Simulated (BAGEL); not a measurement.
**CO (carbon monoxide) at B3LYP/6-31G(d) (density fitting with qzvpp-jkfit, spherical functions)**

Aim: the energy change on altering one bond length of CO (carbon monoxide) at B3LYP/6-31G* (density fitting with qzvpp-jkfit, spherical functions), from 2 runs. 

The calculation is run with BAGEL 1.2.2.

4 further runs of the same task are left out: 4 set aside as unsound or not needed. Runs told in other sessions of the task aren't counted.

**What was measured.**

NIST CCCBDB quotes, for the gas: dipole moment 0.11 D.

How close the calculation comes is told below.

### Step 1. Starting point

CO: 2 atoms, total charge 0, spin state singlet. As SMILES, `[C-]#[O+]`. Geometry: relaxed at PBE0-D4/def2-TZVP.

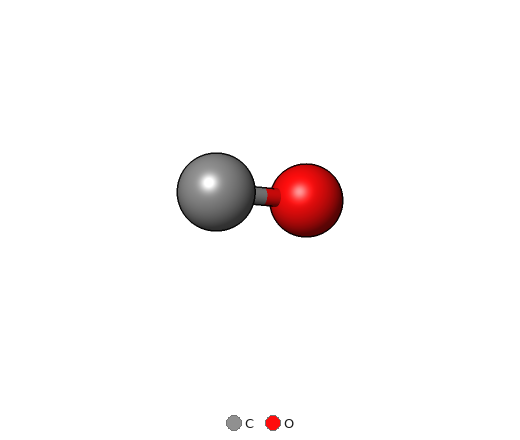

The structure, seen from a chosen angle (carbon grey, oxygen red).

### Step 2. The energy at B3LYP/6-31G(d) (density fitting with qzvpp-jkfit, spherical functions)

dft.json reads:

```json
{ "bagel" : [

{
  "title" : "molecule",
  "basis" : "6-31gs.json",
  "df_basis" : "qzvpp-jkfit",
  "angstrom" : true,
  "geometry" : [
    { "atom" : "C", "xyz" : [       0.479900,      -0.155100,       0.247200 ] },
    { "atom" : "O", "xyz" : [      -0.479900,       0.155100,      -0.247200 ] }
  ]
},

{ "title" : "ks", "xc_func" : "b3lyp" },

{ "title" : "print", "file" : "orbitals.molden", "orbitals" : true }

]}
```

The basis set 6-31G* is read from a file made from the Basis Set Exchange's data (not shown).

Started as:

```console
$ BAGEL_NUM_THREADS=1 BAGEL dft.json > dft.out
```

Output:

```text
* using 1 threads per process

  ===============================================================
  ===============================================================

  *** Geometry ***

  { "atom" : "C", "xyz" : [      0.906880,     -0.293097,      0.467140 ] },
  { "atom" : "O", "xyz" : [     -0.906880,      0.293097,     -0.467140 ] },

  Number of auxiliary basis functions:      152

  Since a DF basis is specified, we compute 2- and 3-index integrals:
    o Being stored without compression. Storage requirement is 0.001 GB

  Number of basis functions:       28
  Number of electrons      :       14

    * METHOD: MOLECULE                             0.06

  *** Kohn-Sham DFT ***

    * Removing 1962 points whose weight is below 1.00e-10
    * Grid points: 27850

  === Nuclear Repulsion ===
    22.6117832932

       - DIIS with orbital gradients will be used.

  === KS iteration (b3lyp / 6-31gs.json) ===
      0       -102.73334921          0.21087102           0.08
      1        -97.95414369          0.38529762           0.09
      2       -103.05066929          0.24659093           0.08
      3       -110.63260018          0.21413328           0.08
      4       -112.53739086          0.13234544           0.07
      5       -112.00200857          0.16795394           0.08
      6       -112.36434226          0.14514279           0.08
      7       -112.81839401          0.10835161           0.08
      8       -113.30253424          0.00929310           0.07
      9       -113.30640778          0.00036178           0.12
     10       -113.30641644          0.00008180           0.05
     11       -113.30641687          0.00000625           0.06
     12       -113.30641687          0.00000042           0.07
     13       -113.30641687          0.00000006           0.06
     14       -113.30641687          0.00000002           0.07
     15       -113.30641687          0.00000001           0.08
    * SCF iteration converged.

    * Permanent dipole moment:
           (    0.037655,    -0.012170,     0.019396) a.u.

    * METHOD: KS                                   1.40

    * METHOD: PRINT                                0.01

  ===============================================================
```

Wall time 2 s (1 thread of AMD EPYC, shared host); peak memory 0.08 GiB.

### Step 3. The distorted shape, same level

dft.json reads:

```json
{ "bagel": [

{
  "title": "molecule",
  "basis": "6-31gs.json",
  "df_basis": "qzvpp-jkfit",
  "angstrom": true,
  "geometry": [
    { "atom": "C", "xyz": [    1.247744,   -0.403261,    0.642722 ] },
    { "atom": "O", "xyz": [   -0.479900,    0.155100,   -0.247200 ] }
  ]
},
{ "title": "ks", "xc_func": "b3lyp" },
{ "title": "print", "file": "orbitals.molden", "orbitals": true }

]}
```

The basis set 6-31G* is read from a file made from the Basis Set Exchange's data (not shown).

Started as:

```console
$ BAGEL_NUM_THREADS=1 BAGEL dft.json > dft.out
```

Output:

```text
* using 1 threads per process

  ===============================================================
  ===============================================================

  *** Geometry ***

  { "atom" : "C", "xyz" : [      2.357894,     -0.762053,      1.214569 ] },
  { "atom" : "O", "xyz" : [     -0.906880,      0.293097,     -0.467140 ] },

  Number of auxiliary basis functions:      152

  Since a DF basis is specified, we compute 2- and 3-index integrals:
    o Being stored without compression. Storage requirement is 0.001 GB

  Number of basis functions:       28
  Number of electrons      :       14

    * METHOD: MOLECULE                             0.06

  *** Kohn-Sham DFT ***

    * Removing 1181 points whose weight is below 1.00e-10
    * Grid points: 28631

  === Nuclear Repulsion ===
    12.5620734121

       - DIIS with orbital gradients will be used.

  === KS iteration (b3lyp / 6-31gs.json) ===
      0       -104.67753366          0.15527656           0.12
      1        -93.77725618          0.22249308           0.12
      2       -100.37014308          0.16341034           0.10
      3       -105.91122355          0.18294870           0.09
      4       -112.74841464          0.04064462           0.09
      5       -112.93893950          0.00851048           0.08
      6       -112.88497492          0.03903632           0.11
      7       -112.83482444          0.05325537           0.11
      8       -112.94413333          0.00665022           0.08
      9       -112.94595456          0.00194056           0.08
     10       -112.94611808          0.00023413           0.09
     11       -112.94612011          0.00012084           0.10
     12       -112.94612071          0.00003427           0.08
     13       -112.94612076          0.00000490           0.10
     14       -112.94612076          0.00000053           0.10
     15       -112.94612076          0.00000001           0.09
     16       -112.94612076          0.00000001           0.09
    * SCF iteration converged.

    * Permanent dipole moment:
           (   -0.773725,     0.250062,    -0.398552) a.u.

    * METHOD: KS                                   1.83

    * METHOD: PRINT                                0.01

  ===============================================================
```

Run time: 2.6 s. Hardware: 1 thread of AMD EPYC, shared host; peak memory 0.14 GiB.

### Step 4. What came out

At B3LYP/6-31G* (density fitting with qzvpp-jkfit, spherical functions):

```
                                                         quantity          value
                                        first shape: total energy  -113.30642 Eh
                                       first shape: dipole moment         0.11 D
                                         first shape: HOMO energy      -10.05 eV
                                         first shape: LUMO energy       -0.42 eV
                                       first shape: HOMO–LUMO gap        9.63 eV
                                    distorted shape: total energy  -112.94612 Eh
                                   distorted shape: dipole moment         2.30 D
                                     distorted shape: HOMO energy       -8.29 eV
                                     distorted shape: LUMO energy       -5.18 eV
                                   distorted shape: HOMO–LUMO gap        3.11 eV
energy change with the C1–O2 bond stretched from 1.123 to 2.022 Å       9.804 eV
```

With the C1–O2 bond stretched from 1.123 to 2.022 Å the energy rises by 9.80 eV (946 kJ/mol). The first shape isn't relaxed at this level, so the change isn't measured from a minimum. A restricted reference can't describe the breaking bond well at this length. The measured dipole moment is 0.11 D (NIST CCCBDB); the computed value is within 0.01 D.
